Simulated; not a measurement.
# SiO2 (P3_121): V_O-H, q = 0

Wanted: the geometry of V_O-H at charge 0 in SiO2 (P3_121), and the states that it brings. We take a cell of 72 host atoms with 1 O taken out and 1 H put in.

Main program and level: unnamed code; plane-wave PAW DFT, r2SCAN; relaxation and single points of a defect supercell.

**1. The structure**

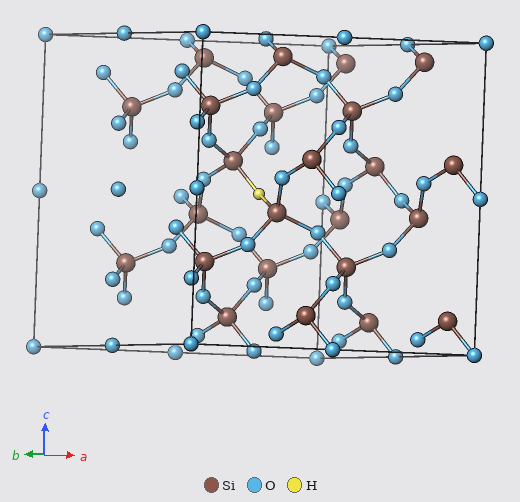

Start, viewed slightly off an axis; silicon brown, oxygen blue, hydrogen yellow. Bonds to atoms that aren't drawn are left out. Some periodic images of atoms are drawn too.

The cell holds 72 atoms: 24 Si, 47 O and 1 H. Its edges and angles: a = 9.842 Å, b = 9.842 Å, c = 10.833 Å, α = 90.0°, β = 90.0°, γ = 120.0°. It derives from SiO2 (space group P3_121). Nearest the centre at fractional (0.293, 0.428, 0.559): H72 at 0.09 Å, Si10 at 1.61 Å, Si29 at 1.62 Å, O15 at 2.62 Å, O33 at 2.62 Å, O9 at 2.62 Å, O34 at 2.64 Å, O4 at 2.65 Å.

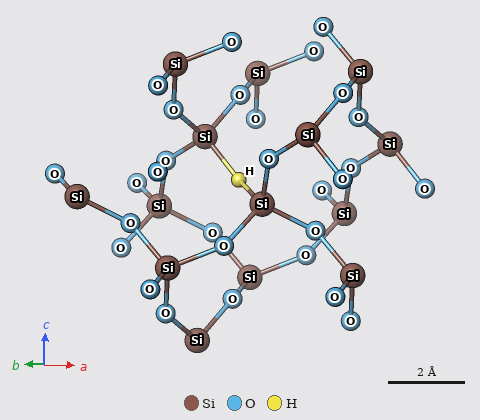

The atoms within 5 Å of the centre. Bonds to atoms that aren't drawn are left out.

The host's dielectric constants go in as inputs: (2.49, 2.49, 2.52) for the electrons alone, (4.64, 4.64, 4.86) with the ions, computed on the host (DFPT, PBEsol, on the r2SCAN cell), and a cell off the functional's own equilibrium shifts the ionic part.

The cell's shortest repeat is 9.8 Å.

The total moment is held at 1 μB.

**2. Relaxation, r2SCAN**

Each atom starts 0.05 Å or so off its site in a random direction. Forces are taken at one point at (¼, ¼, ¼). The electron count is odd, so at least one spin is unpaired; this run locks the moment at 1 μB.

Input file q0_M1.relax/input.yaml:

```yaml
crystal:
  lattice:
    - [9.84220413, 0.0, 0.0]
    - [-4.92110207, 8.52359881, 0.0]
    - [0.0, 0.0, 10.83306953]
  atoms:
    - { symbol: Si, position: [0.26551436, 0.26551436, 0.0] }
    - { symbol: Si, position: [0.0, 0.23448564, 0.33333333] }
    - { symbol: Si, position: [0.23448564, 0.0, 0.16666667] }
    - { symbol: O, position: [0.13451903, 0.2066065, 0.39229212] }
    - { symbol: O, position: [0.2933935, 0.42791253, 0.05895878] }
    - { symbol: O, position: [0.07208747, 0.36548097, 0.22562545] }
    - { symbol: O, position: [0.2066065, 0.13451903, 0.10770788] }
    - { symbol: O, position: [0.36548097, 0.07208747, 0.27437455] }
    - { symbol: O, position: [0.42791253, 0.2933935, 0.44104122] }
    - { symbol: Si, position: [0.26551436, 0.26551436, 0.5] }
    - { symbol: Si, position: [0.0, 0.23448564, 0.83333333] }
    - { symbol: Si, position: [0.23448564, 0.0, 0.66666667] }
    - { symbol: O, position: [0.13451903, 0.2066065, 0.89229212] }
    - { symbol: O, position: [0.07208747, 0.36548097, 0.72562545] }
    - { symbol: O, position: [0.2066065, 0.13451903, 0.60770788] }
    - { symbol: O, position: [0.36548097, 0.07208747, 0.77437455] }
    - { symbol: O, position: [0.42791253, 0.2933935, 0.94104122] }
    - { symbol: Si, position: [0.26551436, 0.76551436, 0.0] }
    - { symbol: Si, position: [0.0, 0.73448564, 0.33333333] }
    - { symbol: Si, position: [0.23448564, 0.5, 0.16666667] }
    - { symbol: O, position: [0.13451903, 0.7066065, 0.39229212] }
    - { symbol: O, position: [0.2933935, 0.92791253, 0.05895878] }
    - { symbol: O, position: [0.07208747, 0.86548097, 0.22562545] }
    - { symbol: O, position: [0.2066065, 0.63451903, 0.10770788] }
    - { symbol: O, position: [0.36548097, 0.57208747, 0.27437455] }
    - { symbol: O, position: [0.42791253, 0.7933935, 0.44104122] }
    - { symbol: Si, position: [0.26551436, 0.76551436, 0.5] }
    - { symbol: Si, position: [0.0, 0.73448564, 0.83333333] }
    - { symbol: Si, position: [0.23448564, 0.5, 0.66666667] }
    - { symbol: O, position: [0.13451903, 0.7066065, 0.89229212] }
    - { symbol: O, position: [0.2933935, 0.92791253, 0.55895878] }
    - { symbol: O, position: [0.07208747, 0.86548097, 0.72562545] }
    - { symbol: O, position: [0.2066065, 0.63451903, 0.60770788] }
    - { symbol: O, position: [0.36548097, 0.57208747, 0.77437455] }
    - { symbol: O, position: [0.42791253, 0.7933935, 0.94104122] }
    - { symbol: Si, position: [0.76551436, 0.26551436, 0.0] }
    - { symbol: Si, position: [0.5, 0.23448564, 0.33333333] }
    - { symbol: Si, position: [0.73448564, 0.0, 0.16666667] }
    - { symbol: O, position: [0.63451903, 0.2066065, 0.39229212] }
    - { symbol: O, position: [0.7933935, 0.42791253, 0.05895878] }
    - { symbol: O, position: [0.57208747, 0.36548097, 0.22562545] }
    - { symbol: O, position: [0.7066065, 0.13451903, 0.10770788] }
    - { symbol: O, position: [0.86548097, 0.07208747, 0.27437455] }
    - { symbol: O, position: [0.92791253, 0.2933935, 0.44104122] }
    - { symbol: Si, position: [0.76551436, 0.26551436, 0.5] }
    - { symbol: Si, position: [0.5, 0.23448564, 0.83333333] }
    - { symbol: Si, position: [0.73448564, 0.0, 0.66666667] }
    - { symbol: O, position: [0.63451903, 0.2066065, 0.89229212] }
    - { symbol: O, position: [0.7933935, 0.42791253, 0.55895878] }
    - { symbol: O, position: [0.57208747, 0.36548097, 0.72562545] }
    - { symbol: O, position: [0.7066065, 0.13451903, 0.60770788] }
    - { symbol: O, position: [0.86548097, 0.07208747, 0.77437455] }
    - { symbol: O, position: [0.92791253, 0.2933935, 0.94104122] }
    - { symbol: Si, position: [0.76551436, 0.76551436, 0.0] }
    - { symbol: Si, position: [0.5, 0.73448564, 0.33333333] }
    - { symbol: Si, position: [0.73448564, 0.5, 0.16666667] }
    - { symbol: O, position: [0.63451903, 0.7066065, 0.39229212] }
    - { symbol: O, position: [0.7933935, 0.92791253, 0.05895878] }
    - { symbol: O, position: [0.57208747, 0.86548097, 0.22562545] }
    - { symbol: O, position: [0.7066065, 0.63451903, 0.10770788] }
    - { symbol: O, position: [0.86548097, 0.57208747, 0.27437455] }
    - { symbol: O, position: [0.92791253, 0.7933935, 0.44104122] }
    - { symbol: Si, position: [0.76551436, 0.76551436, 0.5] }
    - { symbol: Si, position: [0.5, 0.73448564, 0.83333333] }
    - { symbol: Si, position: [0.73448564, 0.5, 0.66666667] }
    - { symbol: O, position: [0.63451903, 0.7066065, 0.89229212] }
    - { symbol: O, position: [0.7933935, 0.92791253, 0.55895878] }
    - { symbol: O, position: [0.57208747, 0.86548097, 0.72562545] }
    - { symbol: O, position: [0.7066065, 0.63451903, 0.60770788] }
    - { symbol: O, position: [0.86548097, 0.57208747, 0.77437455] }
    - { symbol: O, position: [0.92791253, 0.7933935, 0.94104122] }
    - { symbol: H, position: [0.294817, 0.436772, 0.562337] }
  host:
    repeats: [2, 2, 2]
    atoms:
      - { symbol: Si, position: [0.53102872, 0.53102872, 0.0] }
      - { symbol: Si, position: [0.0, 0.46897128, 0.66666667] }
      # ... 7 more atoms of the perfect host
basis:
  ecutwfc: 500
  xc_grid: 2
hamiltonian:
  xc: r2scan
  pseudopotentials: { kind: paw, paw: { folder: soft_1 } }
kpoints:
  mp_grid: { grid: [1, 1, 1], shift: [0.25, 0.25, 0.25] }
magnetization:
  spin_polarized: true
  initial_magnetization: 1
  spin_locking: { lock_magnetization: hard }
scf:
  occupations: { method: fixed }
  max_iter: 80
output:
  forces: true
  charged_corrections:
    epsilon: [2.49, 2.49, 2.52]
    static_epsilon: [4.64, 4.64, 4.86]
    defect_position: [0.293394, 0.427913, 0.558959]
relax:
  f_tol: 0.02
  max_steps: 80
  random_displacement: { amplitude: 0.05, seed: 8142 }
checkpoint:
  write: "../q0_M1.relax.run"
  compress: false
  write_wavefunctions: true
  write_every: 100000
```

Run with:

```
> dft run input.yaml --threads 8 --pin off --max-ram 15073MiB --backend cpu --events-out ev --progress --plain --runs-dir out
```

Numbers of over 12 decimals in the logs are rounded to 6 here.

Output:

```text
[... repeated set-up lines and file paths are left out, and long positions are rounded to six places ...]
Warning: This run holds its total moment fixed (magnetization.spin_locking.lock_magnetization: hard) and mixes its density by anderson or broyden (scf.mixing.algorithm, typed or taken by auto). [...]
Engine: dft, aarch64-unknown-linux-gnu
Pseudopotentials: kind: paw
Pseudopotential: Si, paw, valence charge 4, recommended cutoff 500 eV (meta_gga), soft_1/Si.paw
Pseudopotential: O, paw, valence charge 6, recommended cutoff 500 eV (meta_gga), soft_1/O.paw
Pseudopotential: H, paw, valence charge 1, recommended cutoff 500 eV (meta_gga), soft_1/H.paw
Functional definition: r2SCAN
  parameter k0 = 0.174
  parameter k1 = 0.065
  parameter a1 = 4.9479
  exchange = r2scan_x(k0 = k0, k1 = k1, a1 = a1)
  correlation = r2scan_c
Crystal: 72 atoms, lattice volume = 908.797 Å³
Basis set: ecut = 500 eV, 23025 PW (Γ), exchange–correlation on 144×144×160 points (8 copies of the dense FFT grid, shifted against one another)
Bands: 262, of which v1, the nominal top of the filled ones, is band 190 counted from 1 (189 counted from 0)
Symmetry: 1 space group operations
k-points: 1
Non-local potential: Si, projectors of the file, l = 0: 2, l = 1: 2, l = 2: 1
Non-local potential: O, projectors of the file, l = 0: 2, l = 1: 2, l = 2: 1
Non-local potential: H, projectors of the file, l = 0: 2, l = 1: 1
PAW form: soft (Blöchl's): semilocal exchange-correlation on the pseudo side does not see the compensation charge
PAW frozen core: Si, regenerated for the run's functional (the file was generated under x = pbe(κ = 0.804, μ = 0.219515), c = pbe(β = 0.066725))
PAW frozen core: O, regenerated for the run's functional (the file was generated under x = pbe(κ = 0.804, μ = 0.219515), c = pbe(β = 0.066725))
PAW one-centre angular grid: Si, 302 points (default); XC on 160 Gauss nodes
PAW one-centre angular grid: O, 302 points (default); XC on 160 Gauss nodes
PAW one-centre angular grid: H, 302 points (default); XC on 160 Gauss nodes
Initial density: superposition of atomic densities (chi_scale 0.1, normalization cell, long waves kept (reshape's long-wave potential 0.26 eV rms))
Starting moments: Σ|m| = 1 μB on 72 of 72 sites
Initial wavefunctions: pseudopotential atomic-orbital guess
Functional: x = r2scan, c = r2scan; τ floored in thin density (d = 2e-4 eV/Å³)
SCF iter   1: F=—  HF=-42190.658426 eV  |F-HF|=—  |Δ(HF+E_count)|=         —  Δρ=6.53e-2 (↑6.46e-2 ↓6.53e-2)  dr2=1.40e2  dr2_τ=4.05e0  dr2_m=1.58e-1  M=1.000 μB ∫|m|=1.044 μB  β_m=1.20  ethr=3.10e-3  ⟨swp⟩=6.0  Hψ=1728  notcnv=0  defer=138
preconditioner: auto → Resta (q_TF=auto, 2.358 Å⁻¹)  ε∞=2.9  [insulator: Δε(μ)=2.389 eV  Ē_g=15.204 eV  n_scr=212 (ndim 8)  ℏωp=20.8 eV  f_vac=0.003  ε∞_Penn≈2.9]
spin=Collinear: Resta preconditioning applied to the charge; magnetization (m = ρ↑ − ρ↓) channel mixes plain (no charge-response kernel on spin).
SCF iter   2: F=—  HF=-42163.914355 eV  |F-HF|=—  |Δ(HF+E_count)|=    2.67e1  Δρ=3.25e-2 (↑3.25e-2 ↓3.24e-2)  dr2=3.68e1  dr2_τ=4.11e-1  dr2_m=3.78e-3  M=1.000 μB ∫|m|=1.122 μB  β_m=1.20  ethr=3.10e-3  ⟨swp⟩=3.5  Hψ=936  notcnv=0  defer=140  κ⁻¹=1.0e0(r=1)
SCF iter   3: F=—  HF=-42161.043094 eV  |F-HF|=—  |Δ(HF+E_count)|=    2.87e0  Δρ=1.63e-2 (↑1.63e-2 ↓1.63e-2)  dr2=5.11e0  dr2_τ=8.60e-2  dr2_m=2.76e-3  M=1.000 μB ∫|m|=1.132 μB  β_m=1.20  ethr=3.10e-3  ⟨swp⟩=3.0  Hψ=842  notcnv=0  defer=140  κ⁻¹=5.1e-2(r=2)
SCF iter   4: F=—  HF=-42161.588167 eV  |F-HF|=—  |Δ(HF+E_count)|=   5.45e-1  Δρ=1.00e-2 (↑9.96e-3 ↓1.00e-2)  dr2=1.63e0  dr2_τ=3.65e-2  dr2_m=1.02e-3  M=1.000 μB ∫|m|=1.118 μB  β_m=1.20  ethr=1.35e-3  ⟨swp⟩=2.5  Hψ=482  notcnv=0  defer=139  κ⁻¹=8.0e-3(r=3)
SCF iter   5: F=—  HF=-42161.841016 eV  |F-HF|=—  |Δ(HF+E_count)|=   2.53e-1  Δρ=1.32e-3 (↑1.32e-3 ↓1.30e-3)  dr2=4.59e-2  dr2_τ=1.04e-3  dr2_m=9.03e-4  M=1.000 μB ∫|m|=1.115 μB  β_m=1.20  ethr=4.31e-4  ⟨swp⟩=3.5  Hψ=760  notcnv=0  defer=141  κ⁻¹=2.8e-4(r=4)
SCF iter   6: F=—  HF=-42161.859340 eV  |F-HF|=—  |Δ(HF+E_count)|=   1.83e-2  Δρ=9.34e-4 (↑8.99e-4 ↓9.34e-4)  dr2=2.05e-2  dr2_τ=4.79e-4  dr2_m=1.70e-4  M=1.000 μB ∫|m|=1.101 μB  β_m=1.20  ethr=1.21e-5  ⟨swp⟩=3.5  Hψ=758  notcnv=0  defer=141  κ⁻¹=1.0e-4(r=5)
SCF iter   7: F=—  HF=-42161.871807 eV  |F-HF|=—  |Δ(HF+E_count)|=   1.25e-2  Δρ=2.97e-4 (↑2.97e-4 ↓2.97e-4)  dr2=1.73e-3  dr2_τ=4.25e-5  dr2_m=3.71e-5  M=1.000 μB ∫|m|=1.102 μB  β_m=1.20  ethr=5.40e-6  ⟨swp⟩=3.5  Hψ=732  notcnv=0  defer=141  κ⁻¹=1.2e-5(r=6)
SCF iter   8: F=—  HF=-42161.873861 eV  |F-HF|=—  |Δ(HF+E_count)|=   2.05e-3  Δρ=1.42e-4 (↑1.40e-4 ↓1.42e-4)  dr2=4.98e-4  dr2_τ=8.80e-6  dr2_m=2.11e-6  M=1.000 μB ∫|m|=1.100 μB  β_m=1.20  ethr=4.56e-7  ⟨swp⟩=2.5  Hψ=795  notcnv=0  defer=141  κ⁻¹=4.8e-6(r=7)
SCF iter   9: F=—  HF=-42161.874204 eV  |F-HF|=—  |Δ(HF+E_count)|=   3.43e-4  Δρ=6.55e-5 (↑6.55e-5 ↓6.19e-5)  dr2=1.01e-4  dr2_τ=2.00e-6  dr2_m=7.09e-7  M=1.000 μB ∫|m|=1.100 μB  β_m=1.20  ethr=1.31e-7  ⟨swp⟩=2.5  Hψ=680  notcnv=0  defer=141  κ⁻¹=7.0e-7(r=8)
SCF iter  10: F=—  HF=-42161.874280 eV  |F-HF|=—  |Δ(HF+E_count)|=   7.62e-5  Δρ=2.85e-5 (↑2.75e-5 ↓2.85e-5)  dr2=1.74e-5  dr2_τ=4.56e-7  dr2_m=1.75e-7  M=1.000 μB ∫|m|=1.100 μB  β_m=1.20  ethr=2.65e-8  ⟨swp⟩=2.0  Hψ=632  notcnv=0  defer=141  κ⁻¹=6.4e-7(r=8)
SCF iter  11: F=-42161.874303 eV  HF=-42161.874299 eV  |F-HF|=3.29e-6  |Δ(HF+E_count)|=   1.94e-5  Δρ=1.14e-5 (↑1.14e-5 ↓1.14e-5)  dr2=2.72e-6  dr2_τ=7.61e-8  dr2_m=2.74e-8  M=1.000 μB ∫|m|=1.099 μB  ethr=2.64e-9  ⟨swp⟩=4.0  Hψ=1574  notcnv=0
SCF 1 converged in 11 iterations: F = -42161.874303 eV  dr2 = 2.72e-6
  greatest PAW one-centre occupation: 0.875 electrons in one spin orbital (limit 2), on the O atom at site 8 (counted from 0), in its partial waves of l = 0
relax step   1: F+E_penalty+E_count = -42161.87430279 eV  Δ(F+E_penalty+E_count) = +0.000e0 eV  max|allowed force component| = 4.477e0 eV/Å  Δτ_max = 0.0000 Å  (11 SCF iters, dr2 threshold 1.00e-5 eV, accepted)
[... the SCF cycles and remarks between the steps are left out from here to the last step ...]
relax step   2: F+E_penalty+E_count = -42163.85590896 eV  Δ(F+E_penalty+E_count) = -1.982e0 eV  max|allowed force component| = 2.775e0 eV/Å  Δτ_max = 0.1411 Å  (7 SCF iters, dr2 threshold 1.00e-4 eV, accepted)
relax step   3: F+E_penalty+E_count = -42165.16099517 eV  Δ(F+E_penalty+E_count) = -1.305e0 eV  max|allowed force component| = 5.531e-1 eV/Å  Δτ_max = 0.2000 Å  (8 SCF iters, dr2 threshold 1.00e-4 eV, accepted)
relax step   4: F+E_penalty+E_count = -42165.21674082 eV  Δ(F+E_penalty+E_count) = -5.575e-2 eV  max|allowed force component| = 2.144e-1 eV/Å  Δτ_max = 0.1391 Å  (7 SCF iters, dr2 threshold 1.91e-5 eV, accepted)
relax step   5: F+E_penalty+E_count = -42165.23250297 eV  Δ(F+E_penalty+E_count) = -1.576e-2 eV  max|allowed force component| = 9.353e-2 eV/Å  Δτ_max = 0.1331 Å  (8 SCF iters, dr2 threshold 2.87e-6 eV, accepted)
relax step   6: F+E_penalty+E_count = -42165.23796320 eV  Δ(F+E_penalty+E_count) = -5.460e-3 eV  max|allowed force component| = 7.312e-2 eV/Å  Δτ_max = 0.0655 Å  (8 SCF iters, dr2 threshold 1.31e-6 eV, accepted)
relax step   7: F+E_penalty+E_count = -42165.23858595 eV  Δ(F+E_penalty+E_count) = -6.227e-4 eV  max|allowed force component| = 4.936e-2 eV/Å  Δτ_max = 0.0202 Å  (7 SCF iters, dr2 threshold 1.02e-6 eV, accepted)
relax step   8: F+E_penalty+E_count = -42165.23898499 eV  Δ(F+E_penalty+E_count) = -3.990e-4 eV  max|allowed force component| = 9.974e-3 eV/Å  Δτ_max = 0.0095 Å  (6 SCF iters, dr2 threshold 1.11e-6 eV, accepted)
iter 1 solved again at ethr=6.13e-11 eV; its pass at ethr=3.10e-3 eV (dr2=2.32e-7 eV) is discarded
SCF iter   1: F=—  HF=-42165.238985 eV  |F-HF|=—  |Δ(HF+E_count)|=         —  Δρ=3.46e-6 (↑3.32e-6 ↓3.46e-6)  dr2=2.32e-7  dr2_τ=4.87e-9  dr2_m=6.50e-9  M=1.000 μB ∫|m|=1.090 μB  β_m=1.20  ethr=6.13e-11  ⟨swp⟩=1.0  Hψ=1194  notcnv=0  defer=135
SCF iter   2: F=—  HF=-42165.238985 eV  |F-HF|=—  |Δ(HF+E_count)|=   1.10e-7  Δρ=2.36e-6 (↑2.36e-6 ↓2.32e-6)  dr2=1.26e-7  dr2_τ=2.21e-9  dr2_m=3.31e-10  M=1.000 μB ∫|m|=1.090 μB  β_m=1.20  ethr=6.12e-11  ⟨swp⟩=2.0  Hψ=646  notcnv=0  defer=135  κ⁻¹=1.0e0(r=1)
SCF iter   3: F=-42165.238985 eV  HF=-42165.238985 eV  |F-HF|=3.30e-8  |Δ(HF+E_count)|=   1.10e-7  Δρ=1.00e-6 (↑9.72e-7 ↓1.00e-6)  dr2=2.88e-8  dr2_τ=4.50e-10  dr2_m=4.44e-10  M=1.000 μB ∫|m|=1.090 μB  ethr=2.64e-11  ⟨swp⟩=4.5  Hψ=1488  notcnv=0
SCF 9 converged in 3 iterations: F = -42165.238985 eV  dr2 = 2.88e-8
relax step   9: F+E_penalty+E_count = -42165.23898505 eV  Δ(F+E_penalty+E_count) = -5.265e-8 eV  max|allowed force component| = 9.992e-3 eV/Å  Δτ_max = 0.0000 Å  (3 SCF iters, accepted)
NSCF: frozen V_eff on 1 k-points
the band table was solved once a step of the walk had ended and its energy, with any forces and stress, was formed, with the checks that follow a solve (2893 applications of the Hamiltonian). They found nothing against the state; [...]
iter 1 solved again at ethr=7.60e-12 eV; its pass at ethr=3.10e-3 eV (dr2=2.88e-8 eV) is discarded
SCF iter   1: F=—  HF=-42165.238985 eV  |F-HF|=—  |Δ(HF+E_count)|=         —  Δρ=1.00e-6 (↑9.72e-7 ↓1.00e-6)  dr2=2.88e-8  dr2_τ=4.50e-10  dr2_m=4.43e-10  M=1.000 μB ∫|m|=1.090 μB  β_m=1.20  ethr=7.60e-12  ⟨swp⟩=1.0  Hψ=1460  notcnv=0
SCF iter   2: F=-42165.238985 eV  HF=-42165.238985 eV  |F-HF|=2.00e-8  |Δ(HF+E_count)|=   1.60e-8  Δρ=7.34e-7 (↑7.22e-7 ↓7.34e-7)  dr2=1.72e-8  dr2_τ=2.19e-10  dr2_m=2.35e-11  M=1.000 μB ∫|m|=1.090 μB  ethr=7.59e-12  ⟨swp⟩=3.5  Hψ=1089  notcnv=0
SCF 10 converged in 2 iterations: F = -42165.238985 eV  dr2 = 1.72e-8
NSCF: frozen V_eff on 1 k-points
the band table was solved once a step of the walk had ended and its energy, with any forces and stress, was formed, with the checks that follow a solve (1838 applications of the Hamiltonian). They found nothing against the state; [...]
SCF converged after 2 iterations
Stability not checked: this state was not tested for a lower state beside it, because the mixer in use, unlike msr1, does not test its closes by its own steps (another_mixer; see scf.mixing.algorithm and scf.lower_state_search)
Magnetization: 1.0000 μB (190.0000 up, 189.0000 down)
Absolute magnetization: 1.0937 μB (∫|ρ↑−ρ↓|, with the PAW one-centre terms)
Spin contamination: 0.0047 ħ² per cell (⟨S²⟩ above its minimum at these occupations)
Per-site moments (μB) at R_I (Å): [(4.106442710865703e-6, 0.665703), (0.000101936, 0.664703), (5.700142686579961e-5, 0.663636), [... 69 left out ...]
Free energy (F): -42165.238985 eV
Harris-Foulkes:  -42165.238985 eV  (|F-HF|=2.00e-8)
Internal energy: -42165.238985 eV  (E = F + TS)
E sigma→0 (E₀):  -42165.238985 eV
Fermi energy:    5.683175 (↑ 5.683175, ↓ 1.912590) eV
--- Per-component energies (eV) ---
  E_band       = -1924.924507
  E_kinetic    = 9240.506750
  E_local      = -23360.825097  (includes V_loc(G=0)·N_el)
  E_nonlocal   = 2940.962092
  E_hartree    = 8614.323490
  E_xc         = -4659.258396
  E_vxc        = -6132.713986  (∫ρ·V_xc dr)
  E_paw        = -20238.987096  (= ΣΔE_a)
  E_vpaw       = -2224.483324  (= ΣTr[D̂ρ^β])
  E_aug_tail   = 0.013222  (compensation charges beyond the density's cutoff)
  E_vtau       = 382.968541  (kinetic-family band-sum trace: ∫τ·v_τ [+ j·A + Jᵃ·Aᵃ] dr)
  E_ewald      = -14698.638323
  E_core_change = -3.335627  (= ΣΔE_core)
  E_smearing   = -0.000000  (= −TS)
  E_closure    = -0.000000  (closes the sum)
  Σ components = -42165.238985   (vs F -42165.238985, Δ=0.00e0)
--- Forces (eV/Å), atoms counted from 1 ---
  atom   1  Si     0.00131164    -0.00057819    -0.00252896
  atom   2  Si    -0.00136577    -0.00217823    -0.00091711
  [... 1 atom left out ...]
  atom   4  O     -0.00011180     0.00209898    -0.00010750
  [... 4 atoms left out ...]
  atom   9  O      0.00428883    -0.00487115    -0.00618213
  atom  10  Si     0.00580605     0.00740743     0.00455553
  [... 3 atoms left out ...]
  atom  14  O      0.00138968     0.00014453    -0.00068717
  atom  15  O     -0.00503414     0.00408626    -0.00104493
  [... 9 atoms left out ...]
  atom  25  O      0.00000230    -0.00279516     0.00088132
  [... 3 atoms left out ...]
  atom  29  Si    -0.00786408     0.00378083     0.01000537
  [... 3 atoms left out ...]
  atom  33  O      0.00303988    -0.00070983    -0.00282648
  atom  34  O     -0.00074231    -0.00270654    -0.00295073
  [... 37 atoms left out ...]
  atom  72  H     -0.00394534    -0.00125169    -0.00906968
  max |Σ_I F_I| component: 1.42e-3 eV/Å
--- Band table (eV) ---
  k-point 0 ↑: bands = ["-18.2411", "-18.0999", "-18.0747", "-18.0133", [... 254 left out ...] "14.8088", "14.8614", "14.8909", "14.9627"]
  k-point 0 ↓: bands = ["-18.2376", "-18.0962", "-18.0722", "-18.0082", [... 254 left out ...] "14.8456", "14.8871", "14.9213", "14.9999"]
--- Relaxed structure (9 steps of the walk, 9 accepted, 0 SCFs on fresh bases) ---
  F+E_penalty+E_count = -42165.23898505 eV   max|allowed force component| = 9.992e-3 eV/Å
  atoms:
    - { symbol: Si, position: [0.270523, 0.271011, -0.000123] }
    - { symbol: Si, position: [0.004207, 0.229758, 0.331477] }
    [... 1 atom left out ...]
    - { symbol: O, position: [0.138779, 0.195205, 0.381722] }
    [... 4 atoms left out ...]
    - { symbol: O, position: [0.432695, 0.266786, 0.441943] }
    - { symbol: Si, position: [0.274162, 0.262390, 0.489620] }
    [... 3 atoms left out ...]
    - { symbol: O, position: [0.064160, 0.373875, 0.733667] }
    - { symbol: O, position: [0.206203, 0.142078, 0.607825] }
    [... 9 atoms left out ...]
    - { symbol: O, position: [0.359848, 0.572925, 0.277458] }
    [... 3 atoms left out ...]
    - { symbol: Si, position: [0.224762, 0.514836, 0.676890] }
    [... 3 atoms left out ...]
    - { symbol: O, position: [0.196038, 0.649972, 0.618437] }
    - { symbol: O, position: [0.357971, 0.580132, 0.783432] }
    [... 37 atoms left out ...]
    - { symbol: H, position: [0.279112, 0.449735, 0.575254] }
```

The job ended after 2.5 min (8 threads of Arm Neoverse V2, shared host; peak memory 3.6 GiB).

(Part 1 of 2 ends here.)

[Logs are printed without paths, hosts, clocks, repeated set-up lines and the standing remarks that a program may print on its own settings, such as how far it seeks lower states.]

[Hosts, paths, dates, database ids (printed as entryN), source tags and the programs' standing remarks are cut or masked in the printed files.]

[A defect's name tells the site on which it was built; relaxed atoms can leave that site.]

[For some hosts the program warned that the k-mesh of the response run may be too coarse for force constants and the static dielectric constant; such warnings are not shown here.]
